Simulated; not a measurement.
CaMnO₂

Space group Pmmm; the calculation finds a residual pressure of about −8 GPa at this fixed cell; spin-polarised. Net moment 0.0 μB in the 8-atom cell of the calculation; other magnetic orders weren't tried. The cell comes from a database of computed structures, not from a measurement.

Input file:

```
crystal:
  lattice:
    - [3.3039528996, -4.66299, 0.0]
    - [3.3039528996, 4.66299, 0.0]
    - [0.0, 0.0, 3.3091423562]
  atoms:
    - { symbol: Ca, position: [0.5, 0.0, 0.0] }
    - { symbol: Ca, position: [0.0, 0.5, 0.0] }
    - { symbol: Mn, position: [0.5, 0.5, 0.5], spin: -4.0 }
    - { symbol: Mn, position: [0.0, 0.0, 0.5], spin: 4.0 }
    - { symbol: O, position: [0.7500015, 0.7500015, 0.0] }
    - { symbol: O, position: [0.2499985, 0.2499985, 0.0] }
    - { symbol: O, position: [0.75, 0.25, 0.5] }
    - { symbol: O, position: [0.25, 0.75, 0.5] }
magnetization:
  spin_polarized: true
basis:
  ecutwfc: 420
  fft_grid_basis: typed
kpoints:
  mp_grid: { grid: [6, 6, 8] }
hamiltonian:
  xc: pbesol
  pseudopotentials: { kind: paw }
scf:
  occupations: { method: gaussian, width: 0.05 }
output:
  forces: true
  stress: true
  eigenvalues: true
  bader: true
  write_density: true
  volumetric_format: npy
  populations: true
  elf: true
```

Command:

```sh
dft run input.yaml --threads 2 --pin off --max-ram 4096MiB --backend cpu --events-out ev --progress --plain --runs-dir out
```

The picture shows the conventional cell of the magnetic structure (a = 6.61 Å, b = 9.33 Å, c = 3.31 Å, α = 90.00°, β = 90.00°, γ = 90.00°).

All numbers below come from DFT PBEsol, scalar-relativistic, plane waves, PAW.

How does the converged density differ from a superposition of free atoms?

Answer. Ca–O (2.33 Å): Δρ is +0.04 e/Å³ at the midpoint (close to a masked core, so read it with care). Mn–O (2.33 Å): Δρ is about zero at the midpoint, so little or no bond charge builds up halfway. Ca–Mn (3.30 Å): Δρ is −0.03 e/Å³ at the midpoint. Mn–Mn (3.30 Å): Δρ is −0.04 e/Å³ at the midpoint. Over the whole cell, outside the masked cores, the largest gain lies at the edge of the masked core of O, and the largest loss, 0.07 e/Å³, lies 1.0 Å from a manganese nucleus. The rearranged charge, half the integral of |Δρ|, is about 0.25 e an atom. Bader charges: Ca +1.48, Mn +1.32 and O −1.40 e.

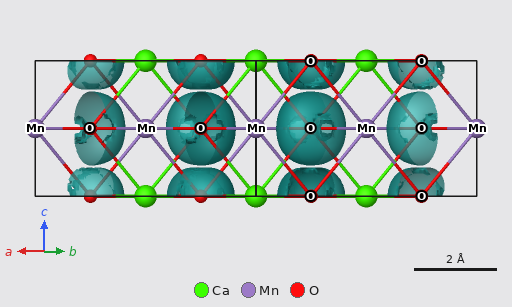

Computed deformation density: teal surfaces at +0.08, none at −0.08 e/Å³, in the conventional cell of the magnetic structure seen along [110] (the regions close to the nuclei are left out).

Cores are masked to 1.0 Å (Ca), 0.9 Å (Mn) and 0.6 Å (O).

Core electrons are frozen (PAW), so the fields are smoothed inside the atomic spheres.

Cost of the run: 3.1 min on 2 threads of AMD EPYC (Zen 3), on a shared host, peak memory 0.74 GiB.
